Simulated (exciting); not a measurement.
The Mg K edge of atom 3 in MgSe, space group P6_3mc, with 4 Se at 2.57 Å (tetrahedral, site symmetry 3m), was computed at 2 levels: exchange and screened direct term (singlet BSE) and independent particles. Common settings: exciting, all-electron LAPW+lo, LDA, 4×4×2 shifted k points, 36 conduction bands, |G+q| up to 3 bohr⁻¹, full RPA screening with nempty = 67, Lorentzian half width 0.45 eV.

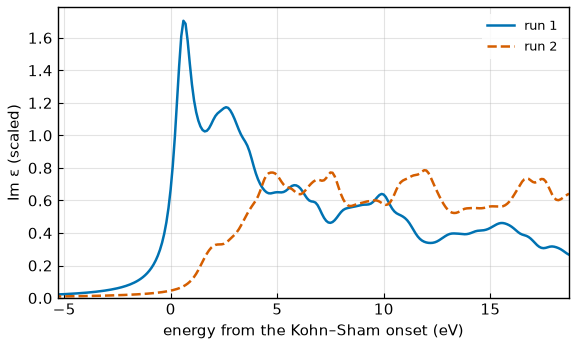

Energy from the Kohn–Sham onset, core level to the lowest empty state found on the meshes used; all runs on one relative scale.

Which run is which, and why?

Run 1: exchange and screened direct term (singlet BSE); highest local maximum in the window at 0.6 eV. Run 2: independent particles; highest local maximum in the window at 11.9 eV. The attractive direct term pulls weight down: the curves pass 0.26 at -0.6 and 1.7 eV in the order of the runs. Fine structure above the first lines is partly noise of the 32-point mesh.

Measured cost of this study's runs, whether or not they are used above (exciting, LDA, LAPW, MgSe, 4 atoms, k-mesh 4×4×2), on shared hosts:

| run | empty bands | hardware | runs | wall time |
| --- | --- | --- | --- | --- |
| SCF | – | 2 MPI ranks of Arm Neoverse V1 | 2 | 27 to 28 s each |
| core-level BSE | 36 | 2 MPI ranks of Arm Neoverse V1 | 1 | 22 min |
| independent-particle core spectrum, from stored matrix elements | 36 | 2 threads of Arm Neoverse V1 | 1 | 1.5 s |

Each time is that of one step. Some steps read the files of earlier runs, which need not all be listed here.

[Hosts, paths, dates, database ids (printed as entryN), source tags and the programs' standing remarks are cut or masked in the printed files.]
